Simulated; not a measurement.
## Molecular dynamics, with input and output: AlPH3F (part 1 of 2)

The run: molecular dynamics of AlPH3F, SMILES [F][AlH][PH2]. Method and program: RKS revPBE-d4/6-31G*.

The geometry comes from this level: PBE0-D4/def2-TZVP. Figures and captions count atoms from 1; the log counts them from 0 in places.

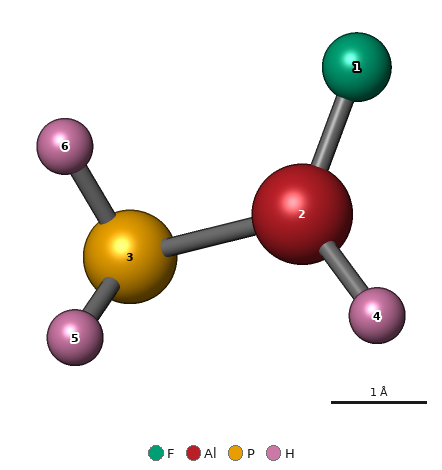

The starting structure (ball-and-stick view, seen at a tilt; atoms are numbered from 1 in the order of the input). Sticks mark near contacts. Bond lengths as drawn: Al–F 1.65 Å, Al–H 1.58 Å, Al–P 2.31 Å and H–P 1.42 Å.

The input
```yaml
crystal:
  periodic: [false, false, false]
  atoms:
    - {symbol: F, position_ang: [-1.538455, -1.294297, 0.938669]}
    - {symbol: Al, position_ang: [-0.479445, -0.790567, -0.223911]}
    - {symbol: P, position_ang: [1.247196, 0.596294, 0.445253]}
    - {symbol: H, position_ang: [-0.678858, -1.366517, -1.679058]}
    - {symbol: H, position_ang: [1.125754, 1.381103, -0.734839]}
    - {symbol: H, position_ang: [0.365808, 1.409984, 1.207786]}
basis:
  gaussian: {orbitals: "6-31G*"}
hamiltonian: {xc: {name: revPBE}, dispersion: d4}
md: {timestep: 0.5 fs, n_steps: 50, ensemble: nvt_langevin, temperature: 1500, initial_velocities: maxwell_boltzmann, friction: 0.01, seed: 656}
```

Launch command:
```bash
dft run in.yaml --threads 2 --pin off --events-out ev --progress --plain --max-ram 4352MiB
```

Output
```
Functional definition: revPBE
  name "revPBE"
  cite "Zhang & Yang, Phys. Rev. Lett. 80, 890 (1998) doi:10.1103/PhysRevLett.80.890"
  cite "Perdew, Burke & Ernzerhof, Phys. Rev. Lett. 77, 3865 (1996) doi:10.1103/PhysRevLett.77.3865"
  parameter kappa = 1.245
  parameter beta = 0.06672455060314922
  exchange = pbe_x(kappa = kappa, mu = beta*pi^2/3)
  correlation = pbe_c(beta = beta)
678 factors; their error is unknown
mean field evaluation 1: about -18645.3585 eV, gradient 3.8e1 eV
mean field evaluation 2: about -18632.9103 eV, gradient 9.6e1 eV
mean field evaluation 4: about -18648.0800 eV, gradient 4.1e0 eV
mean field evaluation 8: about -18648.1133 eV, gradient 1.1e-1 eV
mean field -18648.11335184 eV, -685.3055255350 hartree, gradient 2.9e-5 eV, S^2 0.000000; 0 other end points of the search recorded, 0 dependent functions left out
the calculation of the forces begins
reference -18648.11340699 eV, -685.3055275616 hartree; 20, 20 occupied and 39, 39 virtual orbitals, 678 factors
md step     0: t =     0.00 fs  T =  1250.0 K  F+E_penalty+E_count = -18648.38369145 eV  E_kin = 0.969450 eV  (24 SCF iters)
these checks for a lower state are left out or cut short: starts, cluster_reference, orbital_swaps, neighbouring_geometries, increment
678 factors; their error is unknown
mean field evaluation 16: about -18648.1302 eV, gradient 8.3e-1 eV
mean field -18648.11218864 eV, -685.3054827881 hartree, gradient 2.6e-5 eV, S^2 0.000000; 0 other end points of the search recorded, 0 dependent functions left out
the calculation of the forces begins
reference -18648.11224377 eV, -685.3054848141 hartree; 20, 20 occupied and 39, 39 virtual orbitals, 678 factors
md step     1: t =     0.50 fs  T =  1347.2 K  F+E_penalty+E_count = -18648.38239472 eV  E_kin = 1.044817 eV  (26 SCF iters, 3 dispersion substeps)
[... from here on the SCF iterations and repeated set-up lines of each step are left out, up to the last step ...]
md step     2: t =     1.00 fs  T =  1450.4 K  F+E_penalty+E_count = -18648.37609621 eV  E_kin = 1.124909 eV  (26 SCF iters, 3 dispersion substeps)
md step     3: t =     1.50 fs  T =  1516.2 K  F+E_penalty+E_count = -18648.36560088 eV  E_kin = 1.175915 eV  (26 SCF iters, 3 dispersion substeps)
md step     4: t =     2.00 fs  T =  1513.7 K  F+E_penalty+E_count = -18648.35083316 eV  E_kin = 1.173940 eV  (26 SCF iters, 3 dispersion substeps)
md step     5: t =     2.50 fs  T =  1432.8 K  F+E_penalty+E_count = -18648.33274821 eV  E_kin = 1.111244 eV  (26 SCF iters, 3 dispersion substeps)
md step     6: t =     3.00 fs  T =  1322.0 K  F+E_penalty+E_count = -18648.31491462 eV  E_kin = 1.025284 eV  (26 SCF iters, 3 dispersion substeps)
md step     7: t =     3.50 fs  T =  1255.0 K  F+E_penalty+E_count = -18648.29491838 eV  E_kin = 0.973362 eV  (26 SCF iters, 3 dispersion substeps)
md step     8: t =     4.00 fs  T =  1167.3 K  F+E_penalty+E_count = -18648.27038868 eV  E_kin = 0.905323 eV  (26 SCF iters, 3 dispersion substeps)
md step     9: t =     4.50 fs  T =  1077.0 K  F+E_penalty+E_count = -18648.24248468 eV  E_kin = 0.835308 eV  (26 SCF iters, 3 dispersion substeps)
md step    10: t =     5.00 fs  T =   864.6 K  F+E_penalty+E_count = -18648.21417588 eV  E_kin = 0.670517 eV  (26 SCF iters, 3 dispersion substeps)
md step    11: t =     5.50 fs  T =   825.8 K  F+E_penalty+E_count = -18648.18990289 eV  E_kin = 0.640490 eV  (26 SCF iters, 3 dispersion substeps)
md step    12: t =     6.00 fs  T =   788.0 K  F+E_penalty+E_count = -18648.16933454 eV  E_kin = 0.611173 eV  (26 SCF iters, 3 dispersion substeps)
md step    13: t =     6.50 fs  T =   771.0 K  F+E_penalty+E_count = -18648.15312912 eV  E_kin = 0.597971 eV  (27 SCF iters, 3 dispersion substeps)
md step    14: t =     7.00 fs  T =   712.9 K  F+E_penalty+E_count = -18648.14215307 eV  E_kin = 0.552910 eV  (27 SCF iters, 3 dispersion substeps)
md step    15: t =     7.50 fs  T =   735.7 K  F+E_penalty+E_count = -18648.13317310 eV  E_kin = 0.570592 eV  (27 SCF iters, 3 dispersion substeps)
md step    16: t =     8.00 fs  T =   705.2 K  F+E_penalty+E_count = -18648.12840416 eV  E_kin = 0.546936 eV  (27 SCF iters, 3 dispersion substeps)
md step    17: t =     8.50 fs  T =   661.5 K  F+E_penalty+E_count = -18648.13049421 eV  E_kin = 0.513006 eV  (27 SCF iters, 3 dispersion substeps)
md step    18: t =     9.00 fs  T =   616.0 K  F+E_penalty+E_count = -18648.13568160 eV  E_kin = 0.477746 eV  (27 SCF iters, 3 dispersion substeps)
md step    19: t =     9.50 fs  T =   645.6 K  F+E_penalty+E_count = -18648.13995571 eV  E_kin = 0.500715 eV  (27 SCF iters, 3 dispersion substeps)
md step    20: t =    10.00 fs  T =   614.2 K  F+E_penalty+E_count = -18648.14263472 eV  E_kin = 0.476311 eV  (27 SCF iters, 3 dispersion substeps)
md step    21: t =    10.50 fs  T =   613.0 K  F+E_penalty+E_count = -18648.14169522 eV  E_kin = 0.475387 eV  (28 SCF iters, 3 dispersion substeps)
md step    22: t =    11.00 fs  T =   652.8 K  F+E_penalty+E_count = -18648.13581234 eV  E_kin = 0.506249 eV  (26 SCF iters, 3 dispersion substeps)
md step    23: t =    11.50 fs  T =   618.3 K  F+E_penalty+E_count = -18648.12685782 eV  E_kin = 0.479493 eV  (26 SCF iters, 3 dispersion substeps)
md step    24: t =    12.00 fs  T =   600.2 K  F+E_penalty+E_count = -18648.11666112 eV  E_kin = 0.465524 eV  (26 SCF iters, 3 dispersion substeps)
md step    25: t =    12.50 fs  T =   599.6 K  F+E_penalty+E_count = -18648.10950763 eV  E_kin = 0.465045 eV  (26 SCF iters, 3 dispersion substeps)
md step    26: t =    13.00 fs  T =   581.8 K  F+E_penalty+E_count = -18648.11151011 eV  E_kin = 0.451206 eV  (27 SCF iters, 3 dispersion substeps)
md step    27: t =    13.50 fs  T =   585.9 K  F+E_penalty+E_count = -18648.12682847 eV  E_kin = 0.454373 eV  (27 SCF iters, 3 dispersion substeps)
md step    28: t =    14.00 fs  T =   561.7 K  F+E_penalty+E_count = -18648.15535625 eV  E_kin = 0.435656 eV  (26 SCF iters, 3 dispersion substeps)
md step    29: t =    14.50 fs  T =   626.5 K  F+E_penalty+E_count = -18648.18843978 eV  E_kin = 0.485897 eV  (26 SCF iters, 3 dispersion substeps)
md step    30: t =    15.00 fs  T =   643.7 K  F+E_penalty+E_count = -18648.21926349 eV  E_kin = 0.499259 eV  (26 SCF iters, 3 dispersion substeps)
md step    31: t =    15.50 fs  T =   734.2 K  F+E_penalty+E_count = -18648.24280156 eV  E_kin = 0.569443 eV  (26 SCF iters, 3 dispersion substeps)
md step    32: t =    16.00 fs  T =   704.8 K  F+E_penalty+E_count = -18648.25543138 eV  E_kin = 0.546624 eV  (26 SCF iters, 3 dispersion substeps)
md step    33: t =    16.50 fs  T =   645.0 K  F+E_penalty+E_count = -18648.25907748 eV  E_kin = 0.500251 eV  (26 SCF iters, 3 dispersion substeps)
md step    34: t =    17.00 fs  T =   607.8 K  F+E_penalty+E_count = -18648.25792509 eV  E_kin = 0.471421 eV  (27 SCF iters, 3 dispersion substeps)
md step    35: t =    17.50 fs  T =   665.7 K  F+E_penalty+E_count = -18648.25324132 eV  E_kin = 0.516304 eV  (27 SCF iters, 3 dispersion substeps)
md step    36: t =    18.00 fs  T =   635.9 K  F+E_penalty+E_count = -18648.24357186 eV  E_kin = 0.493206 eV  (27 SCF iters, 3 dispersion substeps)
md step    37: t =    18.50 fs  T =   619.9 K  F+E_penalty+E_count = -18648.23111658 eV  E_kin = 0.480797 eV  (27 SCF iters, 3 dispersion substeps)
md step    38: t =    19.00 fs  T =   645.7 K  F+E_penalty+E_count = -18648.22054834 eV  E_kin = 0.500776 eV  (26 SCF iters, 3 dispersion substeps)
md step    39: t =    19.50 fs  T =   596.1 K  F+E_penalty+E_count = -18648.21298121 eV  E_kin = 0.462334 eV  (25 SCF iters, 3 dispersion substeps)
md step    40: t =    20.00 fs  T =   543.4 K  F+E_penalty+E_count = -18648.21069959 eV  E_kin = 0.421410 eV  (26 SCF iters, 3 dispersion substeps)
md step    41: t =    20.50 fs  T =   552.6 K  F+E_penalty+E_count = -18648.21659944 eV  E_kin = 0.428611 eV  (26 SCF iters, 3 dispersion substeps)
md step    42: t =    21.00 fs  T =   648.7 K  F+E_penalty+E_count = -18648.22722625 eV  E_kin = 0.503111 eV  (26 SCF iters, 3 dispersion substeps)
md step    43: t =    21.50 fs  T =   730.0 K  F+E_penalty+E_count = -18648.23865950 eV  E_kin = 0.566164 eV  (26 SCF iters, 3 dispersion substeps)
md step    44: t =    22.00 fs  T =   643.3 K  F+E_penalty+E_count = -18648.24567623 eV  E_kin = 0.498952 eV  (26 SCF iters, 3 dispersion substeps)
md step    45: t =    22.50 fs  T =   665.1 K  F+E_penalty+E_count = -18648.24330916 eV  E_kin = 0.515809 eV  (26 SCF iters, 3 dispersion substeps)
md step    46: t =    23.00 fs  T =   649.5 K  F+E_penalty+E_count = -18648.23105923 eV  E_kin = 0.503757 eV  (26 SCF iters, 3 dispersion substeps)
md step    47: t =    23.50 fs  T =   639.7 K  F+E_penalty+E_count = -18648.21011615 eV  E_kin = 0.496089 eV  (27 SCF iters, 3 dispersion substeps)
md step    48: t =    24.00 fs  T =   571.1 K  F+E_penalty+E_count = -18648.18008390 eV  E_kin = 0.442916 eV  (27 SCF iters, 3 dispersion substeps)
md step    49: t =    24.50 fs  T =   546.6 K  F+E_penalty+E_count = -18648.14518819 eV  E_kin = 0.423941 eV  (27 SCF iters, 3 dispersion substeps)
these checks for a lower state are left out or cut short: starts, cluster_reference, orbital_swaps, neighbouring_geometries, increment
678 factors; their error is unknown
mean field -18647.84663366 eV, -685.2957238226 hartree, gradient 2.0e-5 eV, S^2 0.000000; 0 other end points of the search recorded, 0 dependent functions left out
the calculation of the forces begins
reference -18647.84668849 eV, -685.2957258376 hartree; 20, 20 occupied and 39, 39 virtual orbitals, 678 factors
678 factors; their error is unknown
mean field evaluation 416: about -18647.8466 eV, gradient 2.9e-4 eV
mean field -18647.84663366 eV, -685.2957238226 hartree, gradient 2.0e-5 eV, S^2 0.000000; 1 other end points of the search recorded, 0 dependent functions left out
the calculation of the forces begins
reference -18647.84668849 eV, -685.2957258376 hartree; 20, 20 occupied and 39, 39 virtual orbitals, 678 factors
md step    50: t =    25.00 fs  T =   533.9 K  F+E_penalty+E_count = -18648.11428419 eV  E_kin = 0.414037 eV  (25 SCF iters, 3 dispersion substeps)
```

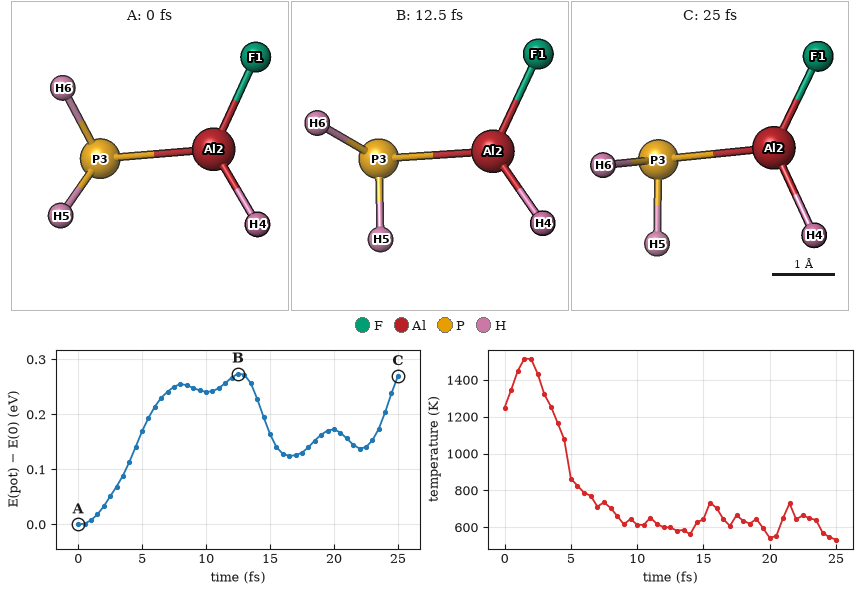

Frames of the molecular dynamics (ball-and-stick, seen at a tilt) above the curves, on which the letters mark them. The trajectory kept here has 51 frames over 25 fs. The temperature starts at 1250 K, ranges from 534 to 1516 K and averages 622 K over the second half. The potential energy ends 0.269 eV above its first value. After an unweighted best fit of the last frame on the first, the root-mean-square displacement is 0.50 Å.

```
Total energy: -18648.11433902 eV, -685.3055618133 hartree
Atom 0 at    -1.511851    -1.445607     0.889078 Å, force    -0.536741    -0.259296     0.293886 eV/Å
Atom 1 at    -0.587315    -0.641433    -0.220273 Å, force     1.211097     0.358789    -0.905285 eV/Å
Atom 2 at     1.248718     0.649644     0.575711 Å, force    -1.451523     0.900945     1.402598 eV/Å
Atom 3 at    -0.623857    -0.903850    -1.837337 Å, force    -0.367010    -0.079584     0.421206 eV/Å
Atom 4 at     1.785565     0.850337    -0.659676 Å, force     0.793841    -0.157691    -1.766376 eV/Å
Atom 5 at     0.454570     1.897121     0.293666 Å, force     0.350337    -0.763162     0.553970 eV/Å
Dipole moment:    -0.079787     0.121664    -0.281604 e Å
```

Trajectory as extended XYZ (Å, eV, eV/Å), 51 frames, from step=0 to step=50
```
6
Properties=species:S:1:pos:R:3:forces:R:3 step=0 time_fs=0.0 energy=-18648.38369 temperature=1250.0
F    -1.5385   -1.2943    0.9387   -0.5526  -0.2749   0.5763
Al   -0.4794   -0.7906   -0.2239    0.3401   0.1703  -0.3303
P     1.2472    0.5963    0.4453    0.4109  -0.2128   0.1347
H    -0.6789   -1.3665   -1.6791   -0.0232  -0.1159  -0.3039
H     1.1258    1.3811   -0.7348   -0.0014   0.2146  -0.2631
H     0.3658    1.4100    1.2078   -0.1738   0.2188   0.1863
6
Properties=species:S:1:pos:R:3:forces:R:3 step=1 time_fs=0.5 energy=-18648.38240 temperature=1347.2
F    -1.5394   -1.3013    0.9406   -0.3874  -0.1904   0.3999
Al   -0.4788   -0.7859   -0.2278    0.1493   0.0916  -0.0184
P     1.2470    0.5969    0.4488    0.5255  -0.3100  -0.0237
H    -0.6944   -1.3622   -1.6736   -0.0128  -0.1298  -0.3950
H     1.1291    1.3515   -0.7537    0.0229   0.2215  -0.2199
H     0.3794    1.4299    1.1909   -0.2975   0.3170   0.2572
6
Properties=species:S:1:pos:R:3:forces:R:3 step=2 time_fs=1.0 energy=-18648.37610 temperature=1450.4
F    -1.5400   -1.3083    0.9424   -0.2424  -0.1139   0.2433
Al   -0.4787   -0.7810   -0.2314   -0.0200   0.0236   0.2712
P     1.2465    0.5978    0.4526    0.6191  -0.3728  -0.2123
H    -0.7100   -1.3563   -1.6687   -0.0041  -0.1435  -0.4822
H     1.1325    1.3208   -0.7753    0.0507   0.2025  -0.1263
H     0.3929    1.4525    1.1733   -0.4034   0.4041   0.3063
6
Properties=species:S:1:pos:R:3:forces:R:3 step=3 time_fs=1.5 energy=-18648.36560 temperature=1516.2
F    -1.5407   -1.3155    0.9443   -0.1086  -0.0405   0.0959
Al   -0.4787   -0.7761   -0.2347   -0.1720  -0.0380   0.5487
P     1.2463    0.5992    0.4567    0.6807  -0.4055  -0.4171
H    -0.7243   -1.3493   -1.6643    0.0019  -0.1572  -0.5653
H     1.1361    1.2882   -0.8000    0.0771   0.1701   0.0179
H     0.4054    1.4761    1.1569   -0.4793   0.4712   0.3199
6
Properties=species:S:1:pos:R:3:forces:R:3 step=4 time_fs=2.0 energy=-18648.35083 temperature=1513.7
F    -1.5414   -1.3226    0.9459    0.0216   0.0346  -0.0481
Al   -0.4786   -0.7709   -0.2380   -0.3134  -0.0980   0.8220
P     1.2465    0.6010    0.4611    0.7030  -0.4017  -0.6283
H    -0.7377   -1.3433   -1.6597    0.0061  -0.1707  -0.6479
H     1.1405    1.2556   -0.8262    0.1017   0.1290   0.2043
H     0.4155    1.4999    1.1416   -0.5191   0.5069   0.2980
6
Properties=species:S:1:pos:R:3:forces:R:3 step=5 time_fs=2.5 energy=-18648.33275 temperature=1432.8
F    -1.5425   -1.3292    0.9470    0.1399   0.1068  -0.1771
Al   -0.4786   -0.7658   -0.2413   -0.4464  -0.1617   1.0524
P     1.2470    0.6029    0.4654    0.6868  -0.3523  -0.8330
H    -0.7506   -1.3403   -1.6558    0.0145  -0.1744  -0.7054
H     1.1475    1.2240   -0.8533    0.1223   0.0830   0.4238
H     0.4247    1.5253    1.1275   -0.5172   0.4987   0.2393
6
Properties=species:S:1:pos:R:3:forces:R:3 step=6 time_fs=3.0 energy=-18648.31491 temperature=1322.0
F    -1.5435   -1.3352    0.9479    0.2413   0.1712  -0.2892
Al   -0.4789   -0.7608   -0.2441   -0.5672  -0.2297   1.2173
P     1.2476    0.6047    0.4692    0.6124  -0.2483  -0.9651
H    -0.7621   -1.3387   -1.6547    0.0283  -0.1632  -0.7182
H     1.1573    1.1921   -0.8795    0.1343   0.0563   0.6285
H     0.4320    1.5534    1.1154   -0.4491   0.4137   0.1267
6
Properties=species:S:1:pos:R:3:forces:R:3 step=7 time_fs=3.5 energy=-18648.29492 temperature=1255.0
F    -1.5439   -1.3408    0.9489    0.3292   0.2294  -0.3878
Al   -0.4794   -0.7559   -0.2469   -0.6740  -0.2979   1.3383
P     1.2482    0.6066    0.4728    0.5190  -0.1264  -1.0617
H    -0.7728   -1.3371   -1.6554    0.0436  -0.1447  -0.7068
H     1.1701    1.1609   -0.9041    0.1376   0.0432   0.8183
H     0.4360    1.5812    1.1029   -0.3554   0.2965  -0.0003
6
Properties=species:S:1:pos:R:3:forces:R:3 step=8 time_fs=4.0 energy=-18648.27039 temperature=1167.3
F    -1.5440   -1.3458    0.9498    0.4063   0.2836  -0.4731
Al   -0.4801   -0.7507   -0.2494   -0.7721  -0.3717   1.4164
P     1.2485    0.6089    0.4764    0.4530  -0.0332  -1.1758
H    -0.7838   -1.3364   -1.6571    0.0626  -0.1173  -0.6724
H     1.1851    1.1319   -0.9276    0.1331   0.0343   1.0080
H     0.4391    1.6061    1.0897   -0.2829   0.2042  -0.1032
6
Properties=species:S:1:pos:R:3:forces:R:3 step=9 time_fs=4.5 energy=-18648.24248 temperature=1077.0
F    -1.5444   -1.3504    0.9508    0.4766   0.3341  -0.5498
Al   -0.4812   -0.7456   -0.2517   -0.8695  -0.4535   1.4432
P     1.2487    0.6111    0.4798    0.4085   0.0368  -1.3004
H    -0.7960   -1.3361   -1.6613    0.0893  -0.0753  -0.5993
H     1.2014    1.1052   -0.9502    0.1214   0.0293   1.1959
H     0.4433    1.6291    1.0775   -0.2263   0.1287  -0.1895
6
Properties=species:S:1:pos:R:3:forces:R:3 step=10 time_fs=5.0 energy=-18648.21418 temperature=864.6
F    -1.5447   -1.3547    0.9516    0.5363   0.3774  -0.6161
Al   -0.4827   -0.7408   -0.2538   -0.9590  -0.5345   1.4329
P     1.2488    0.6131    0.4827    0.3679   0.0946  -1.3936
H    -0.8086   -1.3347   -1.6679    0.1195  -0.0262  -0.5028
H     1.2177    1.0799   -0.9698    0.1041   0.0386   1.3523
H     0.4475    1.6500    1.0673   -0.1688   0.0501  -0.2727
6
Properties=species:S:1:pos:R:3:forces:R:3 step=11 time_fs=5.5 energy=-18648.18990 temperature=825.8
F    -1.5444   -1.3589    0.9525    0.5853   0.4141  -0.6718
Al   -0.4844   -0.7363   -0.2556   -1.0360  -0.6069   1.4141
P     1.2488    0.6149    0.4848    0.3205   0.1452  -1.4188
H    -0.8212   -1.3312   -1.6749    0.1472   0.0185  -0.4119
H     1.2345    1.0545   -0.9844    0.0830   0.0707   1.4465
H     0.4496    1.6694    1.0578   -0.1001  -0.0416  -0.3580
6
Properties=species:S:1:pos:R:3:forces:R:3 step=12 time_fs=6.0 energy=-18648.16933 temperature=788.0
F    -1.5444   -1.3631    0.9536    0.6360   0.4504  -0.7290
Al   -0.4861   -0.7320   -0.2573   -1.1136  -0.6719   1.4039
P     1.2487    0.6166    0.4864    0.2751   0.1870  -1.3928
H    -0.8343   -1.3253   -1.6819    0.1722   0.0561  -0.3317
H     1.2533    1.0291   -0.9944    0.0584   0.1177   1.4903
H     0.4513    1.6887    1.0479   -0.0280  -0.1393  -0.4408
6
Properties=species:S:1:pos:R:3:forces:R:3 step=13 time_fs=6.5 energy=-18648.15313 temperature=771.0
F    -1.5446   -1.3670    0.9548    0.6856   0.4854  -0.7859
Al   -0.4880   -0.7276   -0.2588   -1.1869  -0.7268   1.4043
P     1.2485    0.6182    0.4876    0.2365   0.2163  -1.3292
H    -0.8464   -1.3170   -1.6888    0.1930   0.0853  -0.2646
H     1.2732    1.0048   -0.9995    0.0338   0.1732   1.4904
H     0.4545    1.7079    1.0385    0.0380  -0.2334  -0.5149
6
Properties=species:S:1:pos:R:3:forces:R:3 step=14 time_fs=7.0 energy=-18648.14215 temperature=712.9
F    -1.5451   -1.3706    0.9557    0.7265   0.5147  -0.8361
Al   -0.4902   -0.7234   -0.2601   -1.2443  -0.7680   1.4083
P     1.2486    0.6199    0.4889    0.2084   0.2067  -1.2368
H    -0.8570   -1.3066   -1.6958    0.2098   0.1078  -0.2063
H     1.2923    0.9795   -1.0002    0.0140   0.2424   1.4451
H     0.4590    1.7254    1.0290    0.0856  -0.3036  -0.5741
6
Properties=species:S:1:pos:R:3:forces:R:3 step=15 time_fs=7.5 energy=-18648.13317 temperature=735.7
F    -1.5457   -1.3743    0.9562    0.7640   0.5406  -0.8821
Al   -0.4921   -0.7196   -0.2610   -1.2961  -0.8010   1.4122
P     1.2488    0.6216    0.4903    0.1749   0.1886  -1.1140
H    -0.8673   -1.2942   -1.7032    0.2252   0.1259  -0.1519
H     1.3107    0.9528   -0.9979   -0.0016   0.3202   1.3670
H     0.4626    1.7421    1.0190    0.1337  -0.3743  -0.6312
```

The run behind this (6 atoms in its input) took 31 s (wall time) on 2 threads of Intel Xeon at 2.6 GHz. The host was shared, so the time is rough. The program was a development build.
